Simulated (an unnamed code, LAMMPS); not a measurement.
# Rapidly quenched Mg20Al20Si59 (at. %) (108 atoms) under strain: runs compared

Aim: relax rapidly quenched Mg20Al20Si59 (at. %) (108 atoms), then change its volume to read the bulk modulus from the stress.

Computed with the unnamed code: Kohn-Sham DFT, PBE, PAW (set soft_1), plane waves.

## (1) The cell as built

The cell holds 108 atoms: 22 Mg, 22 Al and 64 Si. Cell: a = 12.854 Å, b = 12.854 Å, c = 12.854 Å, α = 90.0°, β = 90.0°, γ = 90.0°. 108 atoms (22 Mg, 22 Al, 64 Si) placed at random at 2.21 g/cm³, melted at 2000 K for 10 ps at fixed volume with the MEAM Al-Si-Mg-Cu-Fe potential (Jelinek et al., Phys. Rev. B 85, 245102 (2012)). Quenched from 2000 K to 300 K at 6 K/ps and zero pressure, held 5 ps, then minimised at fixed cell.

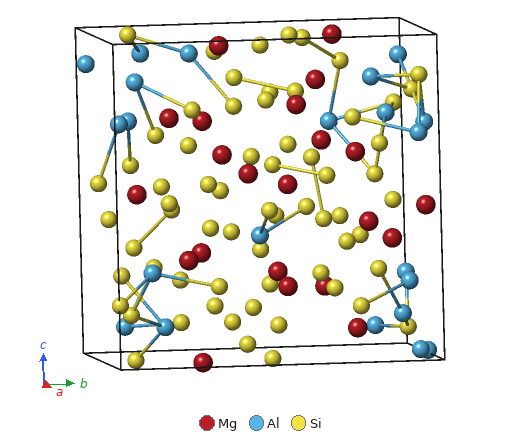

The cell as built. Bonds to atoms that aren't drawn are left out. Some periodic images of atoms are drawn too.

What the set-up can't give: The quench rate of 6 K/ps is orders of magnitude faster than experiment, which tends to freeze in extra defects. The starting topology of bonds comes from the classical model, and needn't be the one that DFT or experiment would give. Only the Γ point is sampled.

## (2) The reference run

The reference is a single point at the end of the relaxation.

Every strained cell starts from the geometry of this run, and its atoms are relaxed with the cell held.

Its input, with most atom lines left out:

```yaml
crystal:
  lattice:
    - [12.74886, -0.52259, 0.24847]
    - [-0.52259, 12.46679, -0.04085]
    - [0.24847, -0.04085, 12.36082]
  atoms:
    - { symbol: Mg, position: [0.1072, 0.6426, 0.5051] }
    - { symbol: Mg, position: [0.18952, 0.32109, 0.19444] }
    - { symbol: Mg, position: [0.46494, 0.6817, 0.07749] }
    - { symbol: Mg, position: [0.67034, 0.34188, 0.88981] }
    - { symbol: Mg, position: [0.60849, 0.53992, 0.74327] }
    - { symbol: Mg, position: [0.59766, 0.28929, 0.23227] }
    - { symbol: Mg, position: [0.85557, 0.34231, 0.68902] }
    [... atom lines 8 to 108 left out ...]
kpoints:
  mp_grid: { grid: [1, 1, 1] }
hamiltonian:
  xc: pbe
  pseudopotentials: { kind: paw, paw: { folder: soft_1 } }
scf:
  occupations: { method: fermi_dirac, width: 0.025 }
output:
  forces: true
  stress: true
  populations: true
  dos:
    method: { smearing: { sigma: 0.08 } }
    de: 0.1
    projected: { site_lists: { Al: [Al], Mg: [Mg], Si: [Si] } }
  eigenvalues: true
  write_density: true
  write_potential: true
  volumetric_format: npy
  elf: true
```

* free energy per atom: -878.0089 eV/atom
* r.m.s. force component: 0.01095 eV/Å
* pressure: -0.003233 GPa

Filled and empty levels are parted by 0.290 eV (at Γ alone); a semilocal functional tends to put such gaps too low. In a disordered cell it changes from sample to sample, and tail or defect levels can set it.

## (3) The runs

Each row is one run, on 4 threads of Arm Neoverse N1, shared host. The free energy is the program's total, comparable only between runs with the same functional, potentials and atoms.

```
                                 run  atoms                outcome  ionic steps, all passes  free energy (eV)     time  host memory (GiB)
           Single point at the start    108              converged                        -        -94798.843     34 s                2.4
              Cell and atoms relaxed    108  cut at the time limit                       78        -94824.964   43 min                2.6
Single point at the relaxed geometry    108              converged                        -        -94824.956     63 s                2.4
                         Volume -3 %    108              converged                        3        -94824.619    2 min                2.3
                         Volume +3 %    108              converged                       12        -94825.036  8.2 min                2.5
                         Volume -6 %    108              converged                       12        -94823.886  7.5 min                2.2
                         Volume +6 %    108              converged                       11        -94824.244  7.2 min                2.5
                        Volume -10 %    108  cut at the time limit                       14        -94821.363  8.1 min                2.2
```

In some runs the program notes that the SCF threshold is loose for the stress.

## (4) Pressure against volume

Atoms are relaxed at each volume, in the scaled cell.

```
volume change (%)  volume (Å³/atom)  energy change (meV/atom)  pressure (GPa)  largest move on relaxing (Å)  bonds
              -10            16.337                     33.27            6.39                          0.84    401
               -6            17.063                      9.91            3.70                          0.76    376
               -3            17.608                      3.12            1.98                          0.06    355
               +0            18.152                      0.00            0.00                             -    351
               +3            18.697                     -0.74           -1.40                          1.02    342
               +6            19.241                      6.59           -2.72                          0.96    332
```

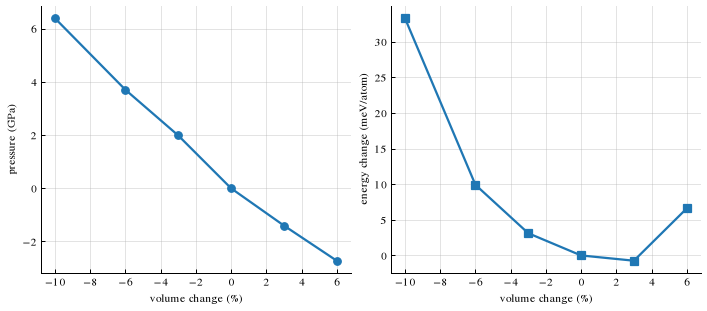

Pressure and energy against volume.

## (5) Outcome

The bulk modulus, from the slope of pressure against ln V over the three points nearest the relaxed volume, is 56.4 GPa; between neighbouring points the slope runs 62, 55, 65, 47 and 46 GPa from the smallest volume up, without a steady fall, so no pressure derivative is given. The count of bonds runs from 332 to 401 over the series, so at some points contacts cross the cutoffs. At -10 %, -6 %, +3 % and +6 % some atom moved by over 0.5 Å on relaxing, so those points may sit in another local minimum. At +3 % the energy lies below that of a less strained cell, so the structure found a lower minimum there. The curvature of the energy over the same three points gives 23.3 GPa instead, so stress and energy disagree and the modulus is uncertain by that much.

**Limits.** Strains are finite and relaxations stop at the force tolerance of the input, which can leave moduli too stiff; they are those of a static cell at zero temperature. Volumes are changed with the cell's shape held, so in an anisotropic solid the modulus lies over the one under free hydrostatic load. The first relaxation stopped at its limit, so the strained cells go on relaxing towards a minimum that it hadn't reached. The program notes that the SCF threshold of the relaxations is loose for the stress.

The DFT runs together took 77 min of wall time.

[Logs are printed without paths, hosts, clocks, repeated set-up lines and the standing remarks that a program may print on its own settings, such as how far it seeks lower states.]

[Hosts, paths, dates, database ids (printed as entryN), source tags and the programs' standing remarks are cut or masked in the printed files.]
